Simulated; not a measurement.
Run report: ThNi$_{2}$B$_{2}$C, density-of-states calculation

ThNi$_{2}$B$_{2}$C (6 atoms in the cell), computed with DFT PBE, scalar-relativistic, plane waves, PAW, no spin polarisation.

The structure derives from a Materials Project entry. It belongs to a series of runs on one base structure; here: no spin, no U: the state that is screened. Figures and captions count atoms from 1; the log counts them from 0 in places.

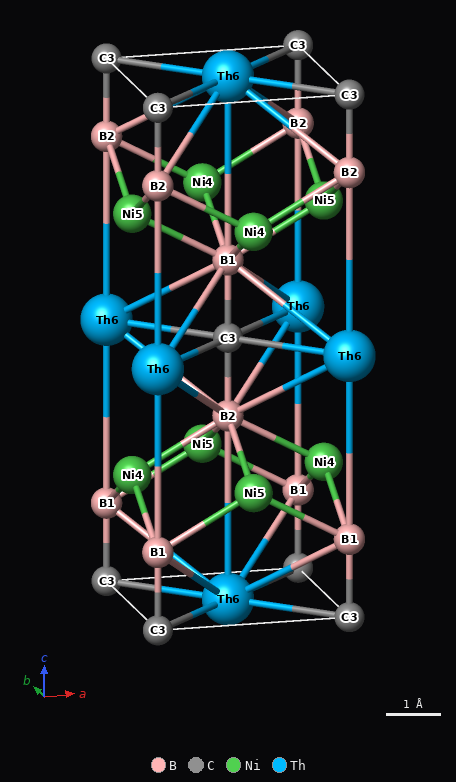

Figure 1. The input geometry (ball-and-stick view of the cell 2 times as large as that of the calculation, set on its symmetry axes, seen slightly off an axis; atoms are numbered from 1 in the order of the input).

Input file
```yaml
crystal:
  lattice:
    - [-1.8526821919, 1.8526821919, 5.0519306689]
    - [1.8526821919, -1.8526821919, 5.0519306689]
    - [1.8526821919, 1.8526821919, -5.0519306689]
  atoms:
    - { symbol: B, position: [0.1491430046, 0.1491430046, 0.0] }
    - { symbol: B, position: [0.8508569954, 0.8508569954, 0.0] }
    - { symbol: C, position: [0.0, 0.0, 0.0] }
    - { symbol: Ni, position: [0.75, 0.25, 0.5] }
    - { symbol: Ni, position: [0.25, 0.75, 0.5] }
    - { symbol: Th, position: [0.5, 0.5, 0.0] }
basis:
  ecutwfc: 420
  ecutrho_ratio: 4
kpoints:
  mp_grid: { grid: [6, 6, 6] }
hamiltonian:
  xc: pbe
scf:
  occupations: { method: gaussian, width: 0.05 }
  n_extra_bands: 33
output:
  forces: true
  stress: true
  eigenvalues: true
  populations: true
  hubbard: { sites: [{ species: Th, l: f }] }
  dos: { projected: true, de: 0.02 }
  write_density: true
  write_potential: true
  elf: true
  volumetric_format: npy
```

Launch command:
```bash
dft run input.yaml --threads 8 --pin off --max-ram 12288MiB --backend cpu --events-out ev --progress --plain --runs-dir out
```

Output
```
Th: projections on atomic orbitals take those of the free atom [Xe 4f14 5d10] 5f0 6s2 6p6 6d2 7s2, of charge +0.00 (hamiltonian.pseudopotentials.projection_atoms); the dataset's partial waves leave at most 9.8e-5 of an orbital's norm unspanned inside its sphere
scf.n_extra_bands = 33 over 29 filled bands (N_el = 58.0): the run solves 62 bands
Engine: dft, aarch64-unknown-linux-gnu
Pseudopotentials: kind: paw
Pseudopotential: B, paw, valence charge 3, recommended cutoff 420 eV (normal), B.paw
Pseudopotential: C, paw, valence charge 4, recommended cutoff 420 eV (normal), C.paw
Pseudopotential: Ni, paw, valence charge 18, recommended cutoff 420 eV (normal), Ni.paw
Pseudopotential: Th, paw, valence charge 12, recommended cutoff 420 eV (normal), Th.paw
Functional definition: PBE
  parameter kappa = 0.804
  parameter beta = 0.06672455060314922
  exchange = pbe_x(kappa = kappa, mu = beta*pi^2/3)
  correlation = pbe_c(beta = beta)
Crystal: 6 atoms, lattice volume = 69.362 Å³
Basis set: ecut = 420 eV, 1349 PW (Γ), exchange–correlation on 80×80×80 points (8 copies of the dense FFT grid, shifted against one another)
Bands: 62, of which v1, the nominal top of the filled ones, is band 29 counted from 1 (28 counted from 0)
Symmetry: 16 space group operations
Space group: I4/mmm (ITA 139), of the structure as read, at distance tolerance 4.1e-5 Å
k-points: 30 of 216
Non-local potential: B, projectors of the file, l = 0: 2, l = 1: 2, l = 2: 1
Non-local potential: C, projectors of the file, l = 0: 2, l = 1: 2, l = 2: 1
Non-local potential: Ni, projectors of the file, l = 0: 3, l = 1: 2, l = 2: 3, l = 3: 1
Non-local potential: Th, projectors of the file, l = 0: 3, l = 1: 2, l = 2: 2, l = 3: 3
PAW form: soft (Blöchl's): semilocal exchange-correlation on the pseudo side does not see the compensation charge
PAW one-centre angular grid: B, 110 points (default); XC on 64 Gauss nodes
PAW one-centre angular grid: C, 110 points (default); XC on 64 Gauss nodes
PAW one-centre angular grid: Ni, 590 points (default); XC on 64 Gauss nodes
PAW one-centre angular grid: Th, 590 points (default); XC on 64 Gauss nodes
Initial density: superposition of atomic densities (neutral atoms: chi_scale 0, normalization atom), corrected by the library's trained network
Initial wavefunctions: pseudopotential atomic-orbital guess
Functional: x = pbe(κ = 0.804, μ = 0.2195149727645171), c = pbe(β = 0.06672455060314922)
SCF iter   1: F=—  HF=-25478.844694 eV  |F-HF|=—  |Δ(HF+E_count)|=         —  Δρ=5.78e-3  dr2=1.40e-2  ethr=1.77e-3  ⟨swp⟩=4.7  Hψ=6830  notcnv=0  defer=557
preconditioner: auto → Kerker (q_TF=auto, 2.648 Å⁻¹)  [metal: Δε(μ)=0.041 eV  Ē_g=16.146 eV  σ=0.050 eV  W_gap=0.43  n_scr=24 (ndim 8)  ℏωp=28.2 eV  f_vac=0.000  D(μ)=3.23/eV (n_scr^D=32)]
SCF iter   2: F=—  HF=-25478.845512 eV  |F-HF|=—  |Δ(HF+E_count)|=   8.17e-4  Δρ=2.51e-3  dr2=3.33e-3  ethr=2.41e-5  ⟨swp⟩=2.3  Hψ=2735  notcnv=0  defer=681
SCF iter   3: F=—  HF=-25478.845450 eV  |F-HF|=—  |Δ(HF+E_count)|=   6.12e-5  Δρ=6.77e-4  dr2=3.65e-4  ethr=5.74e-6  ⟨swp⟩=2.1  Hψ=1419  notcnv=0  defer=681
SCF iter   4: F=—  HF=-25478.845396 eV  |F-HF|=—  |Δ(HF+E_count)|=   5.44e-5  Δρ=2.56e-4  dr2=7.36e-5  ethr=6.29e-7  ⟨swp⟩=2.0  Hψ=1573  notcnv=0  defer=681
SCF iter   5: F=—  HF=-25478.845387 eV  |F-HF|=—  |Δ(HF+E_count)|=   9.45e-6  Δρ=8.76e-5  dr2=6.94e-6  ethr=1.27e-7  ⟨swp⟩=1.4  Hψ=1155  notcnv=0  defer=681
SCF iter   6: F=—  HF=-25478.845386 eV  |F-HF|=—  |Δ(HF+E_count)|=   7.26e-7  Δρ=1.74e-5  dr2=4.09e-7  ethr=1.20e-8  ⟨swp⟩=1.8  Hψ=1362  notcnv=0  defer=681
SCF iter   7: F=-25478.845386 eV  HF=-25478.845386 eV  |F-HF|=1.62e-8  |Δ(HF+E_count)|=   8.82e-8  Δρ=4.50e-6  dr2=2.63e-8  ethr=1.72e-10  ⟨swp⟩=16.6  Hψ=15419  notcnv=0
SCF 1 converged in 7 iterations: F = -25478.845386 eV  dr2 = 2.63e-8
  greatest PAW one-centre occupation: 1.000 electrons in one spin orbital (limit 2), on the Ni atom at site 4 (counted from 0), in its partial waves of l = 1
SCF converged after 7 iterations
Free energy (F): -25478.845386 eV
Harris-Foulkes:  -25478.845386 eV  (|F-HF|=1.62e-8)
Internal energy: -25478.841137 eV  (E = F + TS)
E sigma→0 (E₀):  -25478.843261 eV
Entropy (-TS):   -0.004249 eV (-0.708 meV/atom)
Fermi energy:    16.193083 eV
--- Per-component energies (eV) ---
  E_band       = -554.827320
  E_kinetic    = 981.947613
  E_local      = -9703.717746  (includes V_loc(G=0)·N_el)
  E_nonlocal   = 1477.023810
  E_hartree    = 4166.604260
  E_xc         = -673.824351
  E_vxc        = -536.175756  (∫ρ·V_xc dr)
  E_paw        = -15563.219778  (= ΣΔE_a)
  E_vpaw       = -1107.123300  (= ΣTr[D̂ρ^β])
  E_aug_tail   = 0.001006  (compensation charges beyond the density's cutoff)
  E_ewald      = -6163.655951
  E_smearing   = -0.004249  (= −TS)
  E_closure    = -0.000000  (closes the sum)
  Σ components = -25478.845386   (vs F -25478.845386, Δ=0.00e0)
--- Forces (eV/Å), atoms counted from 1 ---
  atom   1  B      0.00000000    -0.00000000     0.04038556
  atom   2  B      0.00000000    -0.00000000    -0.04038556
  atom   3  C     -0.00000000     0.00000000     0.00000000
  atom   4  Ni    -0.00000000     0.00000000     0.00000000
  atom   5  Ni     0.00000000     0.00000000     0.00000000
  atom   6  Th     0.00000000     0.00000000     0.00000000
  max |Σ_I F_I| component: 6.94e-18 eV/Å
--- Stress (GPa, compression-positive) ---
       -0.067319       0.000000       0.000000
        0.000000      -0.067319       0.000000
        0.000000       0.000000       0.113727
  P = ⅓ Tr σ = -0.0070 GPa (-0.070 kbar)
--- Band table (eV; the first three rows and the last of 30) ---
  k-point 0: bands = ["-87.2993", "-87.2881", "-47.7554", "-47.7554", "-47.6947", "-47.6947", "-47.6269", "-47.6143", "-22.8438", "-1.1139", "-0.6521", "-0.6521", "2.6755", "7.5548", "7.8320", "11.4597", "12.1905", "12.1905", "12.9217", "13.6542", "13.6542", "13.8089", "14.1844", "14.4469", "14.4469", "14.7829", "14.9368", "14.9556", "14.9556", "15.5162", "17.7456", "18.2449", "19.1257", "19.1334", "19.3546", "19.3546", "20.0714", "20.4439", "20.4439", "20.6063", "21.8194", "22.5526", "22.9615", "22.9615", "23.1033", "23.1033", "23.6668", "25.6900", "27.4382", "27.4382", "28.3904", "30.8600", "30.8600", "32.0034", "33.0104", "33.4802", "33.5006", "35.9840", "37.5504", "38.4320", "40.3224", "41.3917"]
  k-point 1: bands = ["-87.2979", "-87.2894", "-47.7572", "-47.7388", "-47.7117", "-47.6932", "-47.6253", "-47.6158", "-22.8147", "-1.2670", "-1.0187", "-0.9196", "3.7353", "7.5927", "8.0232", "11.0063", "11.6552", "12.3533", "12.4546", "13.1208", "13.5245", "13.6628", "14.2254", "14.2313", "14.2346", "14.5912", "14.7608", "15.0638", "15.8490", "16.2498", "17.2144", "18.8130", "19.0239", "19.0812", "19.1519", "19.2978", "19.4555", "20.7169", "20.7586", "20.7807", "21.1691", "22.4622", "22.6582", "22.9609", "24.3472", "24.7846", "24.8588", "25.7165", "27.8680", "28.1933", "28.2226", "28.8863", "32.1388", "32.9816", "33.3299", "35.7919", "36.2936", "36.3399", "36.4079", "37.4264", "38.8085", "39.1843"]
  k-point 2: bands = ["-87.2951", "-87.2922", "-47.7607", "-47.7456", "-47.7056", "-47.6904", "-47.6222", "-47.6190", "-22.7570", "-1.6964", "-1.4087", "-0.8456", "3.7534", "7.4597", "9.2253", "10.9641", "11.3388", "12.2103", "12.8055", "13.2693", "13.2707", "13.3406", "13.8064", "14.3779", "14.5966", "14.6147", "14.6267", "14.7430", "15.3695", "15.9288", "17.8619", "17.8807", "18.3685", "18.9540", "19.2420", "19.3377", "19.4805", "20.0764", "21.1737", "21.9633", "22.2079", "22.3507", "22.5771", "22.6731", "25.6422", "26.0262", "26.6723", "26.7074", "28.3251", "28.4886", "30.2451", "30.8560", "31.4174", "32.8318", "33.3950", "33.8266", "34.9506", "35.9565", "36.1950", "37.0807", "37.6775", "38.8070"]
  k-point 29: bands = ["-87.2993", "-87.2880", "-47.7554", "-47.7554", "-47.6947", "-47.6947", "-47.6269", "-47.6143", "-22.8425", "-1.2746", "-0.6507", "-0.6507", "2.8839", "6.7477", "10.1816", "10.6677", "12.3105", "12.3105", "12.6316", "12.6316", "12.9232", "13.3425", "14.3145", "14.6167", "14.9028", "14.9028", "14.9304", "15.5162", "16.2409", "16.7472", "16.7472", "17.8487", "18.8155", "18.8155", "19.1857", "19.2020", "19.8726", "19.9870", "19.9870", "20.5113", "20.6341", "21.3769", "21.3769", "22.1343", "22.1343", "24.8426", "25.4621", "26.4321", "28.2317", "29.2523", "30.5344", "30.5344", "32.1770", "34.8534", "35.0226", "35.0226", "36.0315", "36.7371", "36.7371", "36.9963", "37.4483", "37.4483"]
--- Löwdin populations: 6 sites ---
  site symbol       q [e]
     0      B      3.5788
     1      B      3.5788
     2      C      4.3412
     3     Ni     17.3184
     4     Ni     17.3184
     5     Th     11.5825
  spilling = 0.004862 (of n_electrons = 58.000000)
--- Occupation matrices: 1 shell (Löwdin-built; ε = 2.00e-2, provisional) ---
  Th5 f_5F: site group D4h (4/mmm)
  Th5 f_5F -      Tr n = 0.3299  λ = 0.031 0.031 0.031 0.038 0.047 0.075 0.075  [5× z3 0.20 Eu(0.40) | 2× xz2 0.29 Eu(1.00)]
  Tr n, λ and their labels are of the run-group-symmetrised matrices; stabiliser: 32 of 32 elements of G0×{1,Θ} (closed), max defect 2.1e-16 at τ = 4.2e-3
```

File populations.tsv
```
# site	symbol	l	j	q
# orbitals = lowdin
# n_electrons = 58.000000
# spilling = 0.004862
# projection_atom_Th: [Xe 4f14 5d10] 5f0 6s2 6p6 6d2 7s2
0	B	0_2S	-	0.946144
0	B	1_2P	-	2.632651
1	B	0_2S	-	0.946144
1	B	1_2P	-	2.632651
2	C	0_2S	-	1.027370
2	C	1_2P	-	3.313800
3	Ni	0_3S	-	1.985743
3	Ni	0_4S	-	0.517989
3	Ni	1_3P	-	5.991005
3	Ni	2_3D	-	8.823632
4	Ni	0_3S	-	1.985743
4	Ni	0_4S	-	0.517989
4	Ni	1_3P	-	5.991005
4	Ni	2_3D	-	8.823632
5	Th	0_6S	-	1.917123
5	Th	0_7S	-	0.428594
5	Th	1_6P	-	5.947783
5	Th	2_6D	-	2.629185
5	Th	3_5F	-	0.659838
```

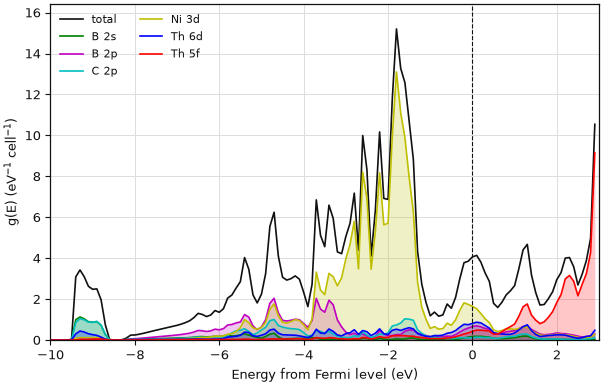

Figure 2. Density of states (projected on Löwdin-orthogonalised atomic shells), with energies from the Fermi level. There are states at the Fermi level: a metal at this level of theory.

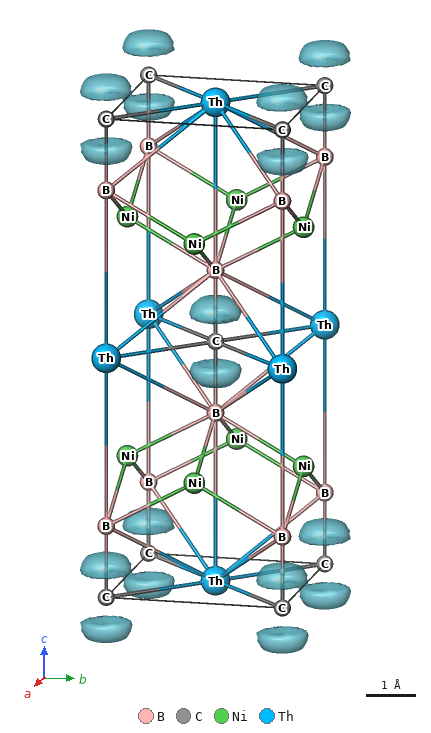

Figure 3. Isosurface of the electron localisation function at 0.8 (cyan), seen slightly off an axis. Core shells and regions of very low density are left out. Sticks mark near contacts. The outline is the cell set on symmetry axes. Profiles from the grid: B–C (1.51 Å): the ELF peaks at about 0.90 between the atoms, which marks localised, shared-pair bonding. Ni–B (2.11 Å): the ELF is about 0.35 at the midpoint. In a PAW calculation such maps are meaningful between the atoms, not at the nuclei.

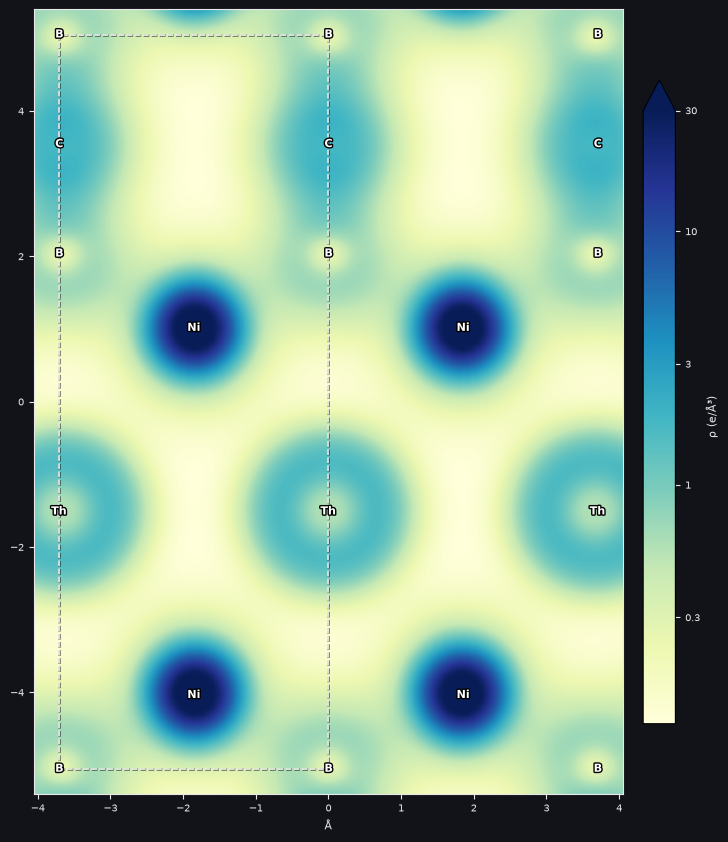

Figure 4. Valence charge density (pseudo) on the (100) plane of the conventional cell. Atoms in the plane: B, C, Ni and Th. B–C (1.51 Å): the density is about 1.4 e/Å³ at the midpoint. Ni–B (2.11 Å): ρ is about 0.53 e/Å³ halfway. Away from the nuclei the density in this plane falls to 0.11 e/Å³ at its lowest.

Results in brief

| quantity | value |
| --- | --- |
| outcome | converged |
| space group (tolerance 0.01 Å) | I4/mmm (139) |
| electrons treated | 58 |
| free energy | −25478.8454 eV |
| Fermi energy | 16.193 eV |
| gap on the k-point mesh | none (metallic) |
| pressure | −0.01 GPa |
| largest force (length of the vector) | 0.040 eV/Å |
| hardware | 8 threads of Arm Neoverse V1, 24 GiB of memory available, shared host |
| wall time | 1.9 s (CPU time 12 s) |
| peak memory | 0.61 GiB |

Remarks

The run has no spin polarisation, so a magnetic state may lie lower. Spin–orbit coupling is left out, which matters for Th.
